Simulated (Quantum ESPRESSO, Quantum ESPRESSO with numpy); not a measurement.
**Carriers in CeO2**

Wanted: the gap, valleys, effective masses and constant-relaxation-time transport of CeO2.

Calculated with Quantum ESPRESSO 7.5; DFT PBE, scalar-relativistic, plane waves, SSSP efficiency pseudopotentials.

The experiments to compare with:

“New synchrotron powder diffraction facility for long-duration experiments” (2017, pmc:5294393) reports for CeO2, cubic fluorite, by synchrotron X-ray powder diffraction, refinement (NIST standard powder, 100 micrometre thin sample, 25 keV beam): lattice constant a (cubic a, average of weekly measurements over 17 weeks) 5.41168 ± 2e-05 Å [Average of repeated refinements on a certified reference powder (certified a = 5.41165 …].

“Strengths of covalent bonds in LnO2 determined from O K-edge XANES spectra using a Hubbard model” (2023, pmc:10646950) quotes from earlier work for CeO2, fluorite (bulk CeO2, literature): band gap (O 2p to Ce 4f charge-transfer optical gap, earlier measurement) 3.23 ± 0.05 eV [Literature optical onset of the O 2p to Ce 4f charge-transfer band].

Most raw output is cut from this account.

## 1. The starting structure

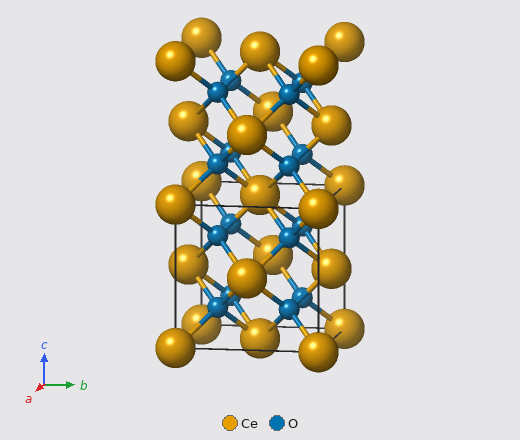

Start, viewed slightly off an axis; cerium orange, oxygen blue. 1×1×2 cells are drawn. This picture shows the conventional cell, with its axes. Some periodic images of atoms are drawn too.

## 2. A first look on a coarse mesh

A coarse mesh with broad smearing shows cheaply whether there is a gap and how far the cell is from rest. The later settings follow from it.

probe.in reads:

```
&CONTROL
  calculation = 'scf'
  prefix      = 'x'
  outdir      = './tmp'
  pseudo_dir  = './pseudo'
  tprnfor     = .true.
  tstress     = .true.
  verbosity   = 'high'
/
&SYSTEM
  ibrav       = 0
  nat         = 3
  ntyp        = 2
  ecutwfc     = 60.0
  ecutrho     = 480.0
  occupations = 'smearing'
  smearing    = 'gaussian'
  degauss     = 0.01
/
&ELECTRONS
  conv_thr         = 1.0d-07
  mixing_beta      = 0.7
  electron_maxstep = 100
/
ATOMIC_SPECIES
 Ce    140.1160  Ce.upf
 O      15.9990  O.upf
CELL_PARAMETERS angstrom
     0.000000000    2.703650000    2.703650000
     2.703650000    0.000000000    2.703650000
     2.703650000    2.703650000    0.000000000
ATOMIC_POSITIONS crystal
 Ce     0.000000000   0.000000000   0.000000000
 O      0.250000000   0.250000000   0.250000000
 O      0.750000000   0.750000000   0.750000000
K_POINTS automatic
 6 6 6 0 0 0
```

Started as:

```console
OMP_NUM_THREADS=1 mpirun -n 4 pw.x -nk 4 -in probe.in > probe.out
```

Elapsed: 33 s, on 4 MPI ranks of Intel Xeon Platinum 8488C (Sapphire Rapids), shared host; peak memory 0.19 GiB.

This step gave:

- free energy: -7698.6244 eV
- energy per atom: -2566.2081 eV
- volume per atom: 13.18 Å³
- pressure: 6.343 GPa
- gap on the ground-state mesh: 2.069 eV

The cell starts compressed (6.3 GPa), and the mesh shows a gap of 2.07 eV.

## 3. Relaxation

Band edges move by tens of meV for each per cent of volume, so cell and ions are relaxed before anything is read from the bands.

relax.in reads:

```
&CONTROL
  calculation   = 'vc-relax'
  prefix        = 'x'
  outdir        = './tmp'
  pseudo_dir    = './pseudo'
  tprnfor       = .true.
  tstress       = .true.
  forc_conv_thr = 2.0d-05
  etot_conv_thr = 1.0d-07
  nstep         = 40
/
&SYSTEM
  ibrav       = 0
  nat         = 3
  ntyp        = 2
  ecutwfc     = 60.0
  ecutrho     = 480.0
  occupations = 'fixed'
  nbnd        = 14
/
&ELECTRONS
  conv_thr         = 1.0d-11
  mixing_beta      = 0.7
  electron_maxstep = 100
/
&IONS
/
&CELL
  press_conv_thr = 0.1
/
ATOMIC_SPECIES
 Ce    140.1160  Ce.upf
 O      15.9990  O.upf
CELL_PARAMETERS angstrom
     0.000000000    2.703650000    2.703650000
     2.703650000    0.000000000    2.703650000
     2.703650000    2.703650000    0.000000000
ATOMIC_POSITIONS crystal
 Ce     0.000000000   0.000000000   0.000000000
 O      0.250000000   0.250000000   0.250000000
 O      0.750000000   0.750000000   0.750000000
K_POINTS automatic
 8 8 8 0 0 0
```

Started as:

```console
OMP_NUM_THREADS=1 mpirun -n 4 pw.x -nk 4 -in relax.in > relax.out
```

Wall time 4.4 min (4 MPI ranks); peak memory 0.21 GiB; 18 min of CPU time.

Step by step:

```tsv
step	energy less that of the first step (eV)	largest force (eV/Å)	volume (Å³)
1	0.0000	0.0000	39.53
2	-0.0262	0.0000	40.82
3	-0.0263	0.0000	40.89
4	-0.0263	0.0000	40.89
5	-0.0288	0.0000	40.89
```

```tsv
conventional cell, symmetrised	before	after	change
a (Å)	5.407	5.469	+1.1 %
b (Å)	5.407	5.469	+1.1 %
c (Å)	5.407	5.469	+1.1 %
volume (Å³/atom)	13.18	13.63	+3.5 %
```

The relaxed structure:

```
Ce O
1.0
     0.00000    2.73446    2.73446
     2.73446    0.00000    2.73446
     2.73446    2.73446    0.00000
Ce O
1 2
Direct
  0.00000 0.00000 0.00000
  0.25000 0.25000 0.25000
  0.75000 0.75000 0.75000
```

Numbers from this step:

| Item | Value |
| --- | --- |
| free energy | -7698.6532 eV |
| energy per atom | -2566.2177 eV |
| volume per atom | 13.63 Å³ |
| pressure | -0.02600 GPa |
| gap on the ground-state mesh | 1.856 eV |

The cell grew by 3.5 % in volume.

## 4. Ground state

The self-consistent density of the unstrained cell, on which its band runs build.

scf.in reads:

```
&CONTROL
  calculation = 'scf'
  prefix      = 'x'
  outdir      = './tmp'
  pseudo_dir  = './pseudo'
  tprnfor     = .true.
  tstress     = .true.
/
&SYSTEM
  ibrav       = 0
  nat         = 3
  ntyp        = 2
  ecutwfc     = 60.0
  ecutrho     = 480.0
  occupations = 'fixed'
  nbnd        = 14
/
&ELECTRONS
  conv_thr         = 1.0d-12
  mixing_beta      = 0.7
  electron_maxstep = 100
/
ATOMIC_SPECIES
 Ce    140.1160  Ce.upf
 O      15.9990  O.upf
CELL_PARAMETERS angstrom
     0.000000000    2.734459439    2.734459439
     2.734459439    0.000000000    2.734459439
     2.734459439    2.734459439    0.000000000
ATOMIC_POSITIONS crystal
 Ce     0.000000000   0.000000000   0.000000000
 O      0.250000000   0.250000000   0.250000000
 O      0.750000000   0.750000000   0.750000000
K_POINTS automatic
 8 8 8 0 0 0
```

Started as:

```console
OMP_NUM_THREADS=1 mpirun -n 4 pw.x -nk 4 -in scf.in > scf.out
```

Run time: 62 s. Hardware: 4 MPI ranks; peak memory 0.19 GiB.

At this level the gap is 1.86 eV on the k-mesh of the self-consistent run, which can miss the band edges.

## 5. Bands over the whole zone

Transport needs the bands over the whole zone. They are solved at fixed density on 18×18×18 points, with empty bands.

nscf.in, as its differences from scf.in of step 4:

```diff
@@ -1,3 +1,4 @@
 &CONTROL
-  calculation = 'scf'
+  verbosity = 'high'
+  calculation = 'nscf'
   prefix      = 'x'
@@ -5,6 +6,5 @@
   pseudo_dir  = './pseudo'
-  tprnfor     = .true.
-  tstress     = .true.
 /
 &SYSTEM
+  nbnd = 21
   ibrav       = 0
@@ -15,5 +15,6 @@
   occupations = 'fixed'
-  nbnd        = 14
 /
 &ELECTRONS
+  diago_full_acc = .true.
+  diago_thr_init = 1.0d-9
   conv_thr         = 1.0d-12
@@ -34,2 +35,2 @@
 K_POINTS automatic
- 8 8 8 0 0 0
+ 18 18 18 0 0 0
```

Started as:

```console
OMP_NUM_THREADS=1 mpirun -n 4 pw.x -nk 4 -in nscf.in > nscf.out
```

Wall time 24 s (4 MPI ranks); peak memory 0.18 GiB; 93 s of CPU time.

This step gave:

| Property | Result |
| --- | --- |
| gap on the band mesh | 1.85 eV |

## 6. Bands along a path

Eigenvalues along a path through the zone show the dispersion between the points of the mesh.

A path through the symmetry points, for the eye.

bands.in, as its differences from nscf.in of step 5:

```diff
@@ -2,3 +2,3 @@
   verbosity = 'high'
-  calculation = 'nscf'
+  calculation = 'bands'
   prefix      = 'x'
@@ -34,3 +34,12 @@
  O      0.750000000   0.750000000   0.750000000
-K_POINTS automatic
- 18 18 18 0 0 0
+K_POINTS crystal
+ 50
+   0.000000000  0.000000000  0.000000000 1
+   0.062500000  0.000000000  0.062500000 1
+   0.125000000  0.000000000  0.125000000 1
+   0.187500000  0.000000000  0.187500000 1
+   0.250000000  0.000000000  0.250000000 1
+   0.312500000  0.000000000  0.312500000 1
+   0.375000000  0.000000000  0.375000000 1
+   0.437500000  0.000000000  0.437500000 1
+      [... 42 more points cut here ...]
```

Started as:

```console
OMP_NUM_THREADS=1 mpirun -n 4 pw.x -nk 4 -in bands.in > bands.out
```

Run time: 8.2 s. Hardware: 4 MPI ranks; peak memory 0.18 GiB; 32 s of CPU time.

Electronic bands along the path, in eV, zero at the Fermi or highest occupied level of the dense run; v1 is the highest filled band, c1 the lowest empty one:

```tsv
point	v4	v3	v2	v1	c1	c2	c3	c4
Γ	-3.70	-0.57	-0.57	-0.57	2.15	2.15	2.15	2.37
X	-1.20	-0.74	-0.74	-0.57	1.89	1.97	1.97	2.12
U	-1.34	-1.27	-0.70	-0.30	1.93	2.01	2.05	2.13
jump to K	-1.34	-1.27	-0.70	-0.30	1.93	2.01	2.05	2.13
Γ	-3.70	-0.57	-0.57	-0.57	2.15	2.15	2.15	2.37
L	-1.25	-1.18	-0.77	-0.77	1.85	2.02	2.02	2.16
W	-1.03	-1.03	-0.68	-0.62	1.92	2.02	2.02	2.25
X	-1.20	-0.74	-0.74	-0.57	1.89	1.97	1.97	2.12
```

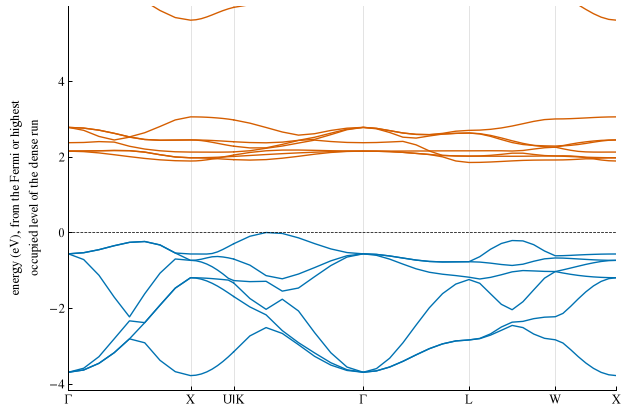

Electronic bands along the path; lines of filled and empty bands in two colours.

The path shows an indirect gap of 1.85 eV (valence top between K and Γ, conduction bottom at L). The least direct gap is 1.93 eV.

## 7. Locating the extrema

An extremum need not lie on a mesh point. Small steps around each candidate give slope and curvature, and a Newton step moves towards the true extremum.

Changes to bands.in since step 6:

```diff
@@ -35,11 +35,21 @@
 K_POINTS crystal
- 50
-   0.000000000  0.000000000  0.000000000 1
-   0.062500000  0.000000000  0.062500000 1
-   0.125000000  0.000000000  0.125000000 1
-   0.187500000  0.000000000  0.187500000 1
-   0.250000000  0.000000000  0.250000000 1
-   0.312500000  0.000000000  0.312500000 1
-   0.375000000  0.000000000  0.375000000 1
-   0.437500000  0.000000000  0.437500000 1
-      [... 42 more points cut here ...]
+ 19
+   0.000000000  0.277777778 -0.277777778 1
+   0.000000000  0.301834039 -0.253721517 1
+   0.024056261  0.277777778 -0.253721517 1
+   0.024056261  0.301834039 -0.277777778 1
+   0.017010345  0.294788123 -0.243757087 1
+  -0.017010345  0.294788123 -0.277777778 1
+   0.017010345  0.311798469 -0.260767432 1
+  -0.017010345  0.277777778 -0.260767432 1
+   0.034020691  0.294788123 -0.260767432 1
+   0.000000000  0.260767432 -0.260767432 1
+   0.000000000  0.253721517 -0.301834039 1
+  -0.024056261  0.277777778 -0.301834039 1
+  -0.024056261  0.253721517 -0.277777778 1
+  -0.017010345  0.260767432 -0.311798469 1
+   0.017010345  0.260767432 -0.277777778 1
+  -0.017010345  0.243757087 -0.294788123 1
+   0.017010345  0.277777778 -0.294788123 1
+  -0.034020691  0.260767432 -0.294788123 1
+   0.000000000  0.294788123 -0.294788123 1
```

Wall time 4.8 s (4 MPI ranks); peak memory 0.17 GiB.

## 8. Search between mesh points

bands.in reads:

```
&CONTROL
  verbosity = 'high'
  calculation = 'bands'
  prefix      = 'x'
  outdir      = './tmp'
  pseudo_dir  = './pseudo'
/
&SYSTEM
  nbnd = 21
  ibrav       = 0
  nat         = 3
  ntyp        = 2
  ecutwfc     = 60.0
  ecutrho     = 480.0
  occupations = 'fixed'
/
&ELECTRONS
  diago_full_acc = .true.
  diago_thr_init = 1.0d-9
  conv_thr         = 1.0d-12
  mixing_beta      = 0.7
  electron_maxstep = 100
/
ATOMIC_SPECIES
 Ce    140.1160  Ce.upf
 O      15.9990  O.upf
CELL_PARAMETERS angstrom
     0.000000000    2.734459439    2.734459439
     2.734459439    0.000000000    2.734459439
     2.734459439    2.734459439    0.000000000
ATOMIC_POSITIONS crystal
 Ce     0.000000000   0.000000000   0.000000000
 O      0.250000000   0.250000000   0.250000000
 O      0.750000000   0.750000000   0.750000000
K_POINTS crystal
 19
   0.000000000  0.267983760 -0.267983760 1
   0.000000000  0.276002514 -0.259965006 1
   0.008018754  0.267983760 -0.259965006 1
   0.008018754  0.276002514 -0.267983760 1
   0.005670115  0.273653875 -0.256643530 1
  -0.005670115  0.273653875 -0.267983760 1
   0.005670115  0.279323990 -0.262313645 1
  -0.005670115  0.267983760 -0.262313645 1
   0.011340230  0.273653875 -0.262313645 1
   0.000000000  0.262313645 -0.262313645 1
   0.000000000  0.259965006 -0.276002514 1
  -0.008018754  0.267983760 -0.276002514 1
  -0.008018754  0.259965006 -0.267983760 1
  -0.005670115  0.262313645 -0.279323990 1
   0.005670115  0.262313645 -0.267983760 1
  -0.005670115  0.256643530 -0.273653875 1
   0.005670115  0.267983760 -0.273653875 1
  -0.011340230  0.262313645 -0.273653875 1
   0.000000000  0.273653875 -0.273653875 1
```

Run time: 4.7 s. Hardware: 4 MPI ranks; peak memory 0.18 GiB; 18 s of CPU time.

## 9. Effective masses

Central differences along 13 directions give the curvature at each extremum. Two step lengths are used, which the caption names.

bands.in reads:

```
&CONTROL
  verbosity = 'high'
  calculation = 'bands'
  prefix      = 'x'
  outdir      = './tmp'
  pseudo_dir  = './pseudo'
/
&SYSTEM
  nbnd = 21
  ibrav       = 0
  nat         = 3
  ntyp        = 2
  ecutwfc     = 60.0
  ecutrho     = 480.0
  occupations = 'fixed'
/
&ELECTRONS
  diago_full_acc = .true.
  diago_thr_init = 1.0d-9
  conv_thr         = 1.0d-12
  mixing_beta      = 0.7
  electron_maxstep = 100
/
ATOMIC_SPECIES
 Ce    140.1160  Ce.upf
 O      15.9990  O.upf
CELL_PARAMETERS angstrom
     0.000000000    2.734459439    2.734459439
     2.734459439    0.000000000    2.734459439
     2.734459439    2.734459439    0.000000000
ATOMIC_POSITIONS crystal
 Ce     0.000000000   0.000000000   0.000000000
 O      0.250000000   0.250000000   0.250000000
 O      0.750000000   0.750000000   0.750000000
K_POINTS crystal
 159
   0.000000000  0.000000000 -0.500000000 1
   0.000000000  0.017408109 -0.482591891 1
   0.017408109  0.000000000 -0.482591891 1
   0.017408109  0.017408109 -0.500000000 1
   0.012309392  0.012309392 -0.475381216 1
  -0.012309392  0.012309392 -0.500000000 1
   0.012309392  0.024618784 -0.487690608 1
  -0.012309392  0.000000000 -0.487690608 1
      [... 151 more points cut here ...]
```

Run time: 20 s. Hardware: 4 MPI ranks; peak memory 0.18 GiB; 78 s of CPU time.

Numbers from this step:

```
gap                             : 1.847 eV
least direct gap at the extrema : 1.932 eV
```

Principal masses from central differences at 0.008 and 0.03 1/Å; none where several bands meet, where no mass tensor could be fitted or where the gap at the point is too small for a parabola; 0.04 and 0.08 1/Å away from Γ, extrapolated to zero step, since the plane-wave count jumps with k. Band extrema:

```tsv
band	point	k1	k2	k3	valleys in the zone	degeneracy	E - E_VBM (eV)	direct gap there (eV)	m1 (m_e)	m2 (m_e)	m3 (m_e)	DOS mass of one valley (m_e)	conductivity mass (m_e)	non-parabolicity (1/eV)
conduction	L	0	0	0.5	4	1	1.847	2.624	1.46	11.6	11.6	5.79	3.49	-
conduction	X	0	0.5	0.5	3	1	1.886	2.458	2.68	2.68	9.75	4.13	3.54	-
valence	Γ-K 0.71	0	0.2679	-0.2679	12	1	0	1.932	1.1	1.43	2.09	1.48	1.43	-
```

Cartesian directions of the cell. Directional masses, by row:

```tsv
band	point	branch from the edge	offset from the edge (eV)	m along 100 (m_e)	m along 010 (m_e)	m along 001 (m_e)	m along 110 (m_e)	m along 101 (m_e)	m along 011 (m_e)	m along 111 (m_e)
conduction	L	1	0	3.49	3.49	3.49	2.06	11.6	11.6	6.52
conduction	X	1	0	9.8	2.68	2.68	4.2	4.2	2.69	3.54
conduction	X	2	0.0858	3.56	-	-	10.6	11	-	47.4
conduction	X	3	0.0858	3.56	19	17.9	6.03	5.91	15.8	7.36
valence	Γ-K 0.71	1	0	1.09	1.69	1.69	1.33	1.33	2.11	1.6
```

Band alignment, in eV, zero at the valence-band maximum:

```tsv
	energy (eV)
conduction L	1.85
conduction X	1.89
conduction X	1.97
conduction X	1.97
valence Γ-K 0.71	0.00
```

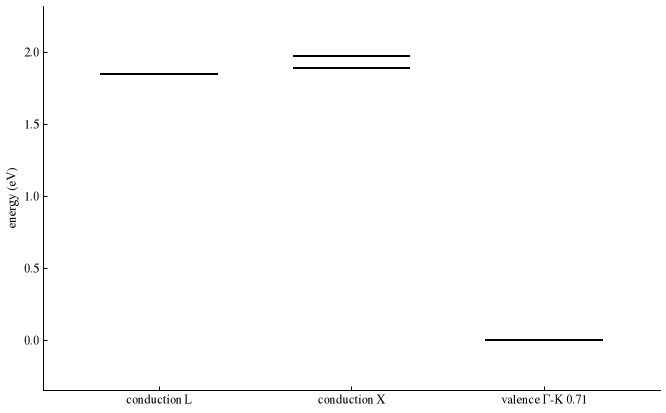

Band alignment.

The refined gap is 1.847 eV, 9 meV under the value on the ground-state mesh, which misses an extremum. Spin–orbit coupling is left out, and with these heavy atoms it can move the edges and change the masses.

## 10. Boltzmann transport at constant relaxation time

The bands are interpolated by star functions and summed on a fine mesh. With rigid bands and one relaxation time τ, the Seebeck coefficient is free of τ and the conductivities scale with it.

This step: DFT PBE, scalar-relativistic, plane waves, SSSP efficiency pseudopotentials (Quantum ESPRESSO with numpy post-processing).

This step gave:

- hole density-of-states mass at 300 K: 8.22 m_e, all valleys
- electron density-of-states mass at 300 K: 24.8 m_e, all valleys; rough where light
- gap used: 1.847 eV

(Part 1 of 2 ends here.)

[Launcher and loader lines and one remark on files are left out of these logs.]

[Logs are printed without paths, hosts, clocks, repeated set-up lines and the standing remarks that a program may print on its own settings, such as how far it seeks lower states.]

[Hosts, paths, dates, database ids (printed as entryN), source tags and the programs' standing remarks are cut or masked in the printed files.]
